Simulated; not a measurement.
# Magnetic state of Tl2NiF4 from several starts, part 2 of 2

Wanted: the moments of Tl2NiF4 and the energy of each order that was tried.

Plane-wave spin-polarised DFT; first run at PBEsol with U = 6 eV on Ni d; each input names its own settings.

So far, largest site moment (μB): step 2 (order 1, typed as ferro +) 1.74; step 3 (order 2, typed as antiferro q=(0,0,1/2) +−) 1.72.

## (4) Run 3 (antiferro q=(0,1/2,0) +−)

Level of this step: PBEsol with U = 6 eV on Ni d; plane-wave spin-polarised DFT, collinear, default PAW files, self-consistent single point.

The density is converged from the given moments; the state reached depends on that start.

The shells start from the occupation matrices of the lowest run so far, in the hope that the orders share one orbital state.

The cell is doubled to 14 atoms to hold this order.

This run holds the same structure in another cell (b 7.511 → 15.022 Å, c 15.022 → 7.511 Å).

input.yaml

```yaml
crystal:
  lattice:
    - [-2.02587001, 2.02587001, 6.94334045]
    - [4.05174002, -4.05174002, 13.8866809]
    - [2.02587001, 2.02587001, -6.94334045]
  atoms:
    - { symbol: Tl, position: [0.35042292, 0.17521146, 0.0] }
    - { symbol: Tl, position: [0.35042292, 0.67521146, 0.0] }
    - { symbol: Tl, position: [0.64957708, 0.32478854, 0.0] }
    - { symbol: Tl, position: [0.64957708, 0.82478854, 0.0] }
    - { symbol: Ni, position: [0.0, 0.0, 0.0], spin: 2.0 }
    - { symbol: Ni, position: [0.0, 0.5, 0.0], spin: -2.0 }
    - { symbol: F, position: [0.14268283, 0.071341415, 0.0] }
    - { symbol: F, position: [0.14268283, 0.571341415, 0.0] }
    - { symbol: F, position: [0.85731717, 0.428658585, 0.0] }
    - { symbol: F, position: [0.85731717, 0.928658585, 0.0] }
    - { symbol: F, position: [0.5, 0.0, 0.5] }
    - { symbol: F, position: [0.5, 0.5, 0.5] }
    - { symbol: F, position: [0.0, 0.25, 0.5] }
    - { symbol: F, position: [0.0, 0.75, 0.5] }
magnetization:
  spin_polarized: true
kpoints:
  mp_grid: { grid: [8, 4, 8] }
hamiltonian:
  xc: pbesol
  hubbard:
    occupation_matrices:
      a2_more:
        matrix:
          - [0.996, 0.0, 0.0, 0.0, 0.0]
          - [0.0, 0.998, 0.0, 0.0, 0.0]
          - [0.0, 0.0, 0.998, 0.0, 0.0]
          - [0.0, 0.0, 0.0, 0.996, 0.0]
          - [0.0, 0.0, 0.0, 0.0, 0.998]
      a2_less:
        matrix:
          - [0.1336, 0.0, 0.0, 0.0, 0.0]
          - [0.0, 0.9979, 0.0, 0.0, 0.0]
          - [0.0, 0.0, 0.9979, 0.0, 0.0]
          - [0.0, 0.0, 0.0, 0.1085, 0.0]
          - [0.0, 0.0, 0.0, 0.0, 0.998]
    sites:
      - { site: 4, l: d, u_eff: 6.0, starting_ns: [{ spin: up, occupation_matrix: a2_more }, { spin: down, occupation_matrix: a2_less }] }
      - { site: 5, l: d, u_eff: 6.0, starting_ns: [{ spin: up, occupation_matrix: a2_less }, { spin: down, occupation_matrix: a2_more }] }
    projectors: ortho-atomic
scf:
  occupations: { method: fermi_dirac, width: 0.1 }
  lower_state_search: "off"
checkpoint:
  write: ground.run
  compress: false
  write_wavefunctions: false
  write_every: 100000
```

Command:

```
$ dft run input.yaml --threads 4 --pin off --max-ram 8192MiB --backend cpu --events-out ev --progress --plain --runs-dir out
```

Numbers of over 12 decimals in the logs are rounded to 6 here.

The log of the run:

```text
[...]
Crystal: 14 atoms, lattice volume = 227.972 Å³
Basis set: ecut = 420 eV, 4481 PW (Γ), FFT grids on a1+a3, a2+2a3, a3
Bands: 89, of which v1, the nominal top of the filled ones, is band 72 counted from 1 (71 counted from 0)
Symmetry: 4 space group operations
[...]
k-points: 78 of 256
[...]
Starting moments: Σ|m| = 4 μB on 2 of 14 sites
[...]
Free energy (F): -63195.613676 eV
[...]
Internal energy: -63195.613676 eV  (E = F + TS)
E sigma→0 (E₀):  -63195.613676 eV
Entropy (-TS):   -0.000000 eV (-0.000 meV/atom)
Fermi energy:    7.452716 eV
[...]
--- Specified on-site occupations, and those of the state reported ---
  electrons in the specified blocks: 16.4438 specified, 16.4360 found
[...]
Occupation matrices written to <dir>
[key lines of the parts left out:]
SCF converged after 13 iterations
Magnetization: 0.0000 μB (72.0000 up, 72.0000 down)
```

Elapsed: 24 s, on 4 threads of Intel Xeon Platinum 8488C (Sapphire Rapids), shared host; peak memory 2.6 GiB.

Site moment by atom:

| atom | site moment (μB) |
| --- | --- |
| Tl1 | 0.00 |
| Tl2 | 0.00 |
| Tl3 | 0.00 |
| Tl4 | 0.00 |
| Ni5 | 1.73 |
| Ni6 | -1.73 |
| F7 | 0.03 |
| F8 | -0.03 |
| F9 | -0.03 |
| F10 | 0.03 |
| F11 | 0.05 |
| F12 | -0.05 |
| F13 | 0.00 |
| F14 | 0.00 |

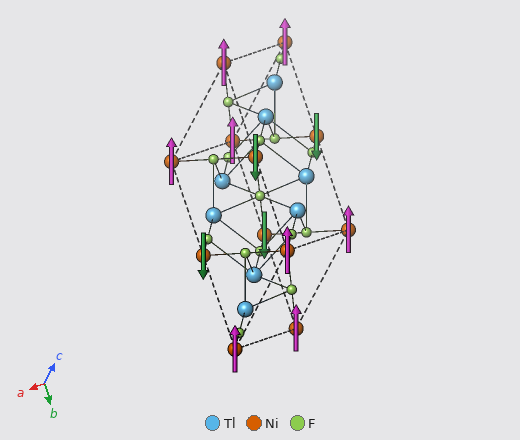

Site moment as arrows, the longest 1.73 μB. Up and down stand for the sign. Arrows give size and sign along the axis of quantisation, drawn up and down the page. The two directions have two colours. Some periodic images of atoms are drawn too.

The run ends antiferromagnetic, with moments up to 1.73 μB, 3.34 meV an atom below the first run in free energy.

## (5) Run 4 (ferro +)

The same order again, its shells started from the orbital state of the lowest run.

input.yaml

```yaml
crystal:
  lattice:
    - [-2.02587001, 2.02587001, 6.94334045]
    - [2.02587001, -2.02587001, 6.94334045]
    - [2.02587001, 2.02587001, -6.94334045]
  atoms:
    - { symbol: Tl, position: [0.35042292, 0.35042292, 0.0] }
    - { symbol: Tl, position: [0.64957708, 0.64957708, 0.0] }
    - { symbol: Ni, position: [0.0, 0.0, 0.0], spin: 2.0 }
    - { symbol: F, position: [0.14268283, 0.14268283, 0.0] }
    - { symbol: F, position: [0.85731717, 0.85731717, 0.0] }
    - { symbol: F, position: [0.5, 0.0, 0.5] }
    - { symbol: F, position: [0.0, 0.5, 0.5] }
magnetization:
  spin_polarized: true
kpoints:
  mp_grid: { grid: [8, 8, 8] }
hamiltonian:
  xc: pbesol
  hubbard:
    occupation_matrices:
      a2_more:
        matrix:
          - [0.996, 0.0, 0.0, 0.0, 0.0]
          - [0.0, 0.998, 0.0, 0.0, 0.0]
          - [0.0, 0.0, 0.998, 0.0, 0.0]
          - [0.0, 0.0, 0.0, 0.996, 0.0]
          - [0.0, 0.0, 0.0, 0.0, 0.998]
      a2_less:
        matrix:
          - [0.1336, 0.0, 0.0, 0.0, 0.0]
          - [0.0, 0.9979, 0.0, 0.0, 0.0]
          - [0.0, 0.0, 0.9979, 0.0, 0.0]
          - [0.0, 0.0, 0.0, 0.1085, 0.0]
          - [0.0, 0.0, 0.0, 0.0, 0.998]
    sites:
      - { site: 2, l: d, u_eff: 6.0, starting_ns: [{ spin: up, occupation_matrix: a2_more }, { spin: down, occupation_matrix: a2_less }] }
    projectors: ortho-atomic
scf:
  occupations: { method: fermi_dirac, width: 0.1 }
  lower_state_search: "off"
checkpoint:
  write: ground.run
  compress: false
  write_wavefunctions: false
  write_every: 100000
```

The log of the run:

```text
[...]
Crystal: 7 atoms, lattice volume = 113.986 Å³
Basis set: ecut = 420 eV, 2251 PW (Γ), FFT grids on a1+a3, a2+a3, a3
Bands: 45, of which v1, the nominal top of the filled ones, is band 36 counted from 1 (35 counted from 0)
Symmetry: 16 space group operations
[...]
k-points: 59 of 512
[...]
Starting moments: Σ|m| = 2 μB on 1 of 7 sites
[...]
Free energy (F): -31597.783469 eV
[...]
Internal energy: -31597.783469 eV  (E = F + TS)
E sigma→0 (E₀):  -31597.783469 eV
Entropy (-TS):   -0.000000 eV (-0.000 meV/atom)
Fermi energy:    7.441270 eV
[...]
--- Specified on-site occupations, and those of the state reported ---
  electrons in the specified blocks: 8.2219 specified, 8.2105 found
[...]
Occupation matrices written to <dir>
[key lines of the parts left out:]
SCF converged after 13 iterations
Magnetization: 2.0000 μB (37.0000 up, 35.0000 down)
```

It took 7.3 s on 4 threads; peak memory 0.92 GiB.

The run ends ferromagnetic, with moments up to 1.74 μB.

It ends on the same state as the earlier run of this order.

## (6) Ranking

Lowest of the starts tried; no proof of the ground state. Ranking, by row:

| typed order | final state | order kept | energy over the lowest (meV an atom) | energy (meV a magnetic atom) | largest moment (μB) | net moment (μB a cell) | atoms |
| --- | --- | --- | --- | --- | --- | --- | --- |
| antiferro q=(0,0,1/2) +- | antiferromagnetic | yes | 0 | 0 | 1.719 | 0 | 14 |
| antiferro q=(0,1/2,0) +- | antiferromagnetic | yes | 3.133 | 21.93 | 1.729 | 0 | 14 |
| ferro + | ferromagnetic | yes | 6.471 | 45.3 | 1.741 | 2 | 7 |

## (7) Against a Heisenberg model

Couplings from a run on the lowest state (constrained moments), the nearest shells, then any above a tenth of the largest J:

| pair | distance (Å) | mean J (meV) | range within the shell (meV) |
| --- | --- | --- | --- |
| Ni–Ni | 4.05 | -5.54 | 0 |
| Ni–Ni | 5.73 | -0.117 | 0 |
| Ni–Ni | 7.51 | -1.5e-5 | 0 |
| Ni–Ni | 8.10 | 0.0641 | 0 |
| Ni–Ni | 9.06 | 9.1e-4 | 0 |
| Ni–Ni | 9.45 | -3.2e-4 | 0 |

With E = −Σ J e·e over ordered pairs, summed pair by pair out to 11.05 Å, the orders cost (meV a magnetic atom):

| typed order | self-consistent | from the couplings |
| --- | --- | --- |
| antiferro q=(0,0,1/2) +- | 0.0 | 0.0 |
| antiferro q=(0,1/2,0) +- | 21.9 | 21.2 |
| ferro + | 45.3 | 44.3 |

## (8) What came out

```
lowest state found                : antiferromagnetic (typed antiferro q=(0,0,1/2) +−)
largest site moment in that state : 1.72 μB
net moment a cell in that state   : 0 μB
next state                        : antiferromagnetic, 21.9 meV a magnetic atom higher
```

**Reading.** Of the runs that finished, the antiferromagnetic state from the start «antiferro q=(0,0,1/2) +−» lies lowest, with moments up to 1.72 μB, 22 meV a magnetic atom below the next, another antiferromagnetic state. The moments on Ni change by no more than 2 % between the orders, so they keep their size. The couplings rank the orders as the self-consistent runs do; the largest miss is 0.984 meV, on an order at 45.3 meV.

Caveats: Only 3 distinct collinear end states were compared; further patterns, canted and longer-period orders are not in the ranking. The cell is a computed entry of a database, at its computed volume; whether it is the phase that this substance takes at low temperature was not checked, so the results belong to this structure alone. The program's own search for lower states was off in the run that this rests on.

[Logs and program files are shortened in this print: banners, set-up blocks, solver, clock and traceback lines can be left out without a mark of their own.]

[Logs are printed without paths, hosts, clocks, repeated set-up lines and the standing remarks that a program may print on its own settings, such as how far it seeks lower states.]

[Hosts, paths, dates, database ids (printed as entryN), source tags and the programs' standing remarks are cut or masked in the printed files.]

[Where a cell is said to come from a database of computed structures, the database is the Materials Project.]
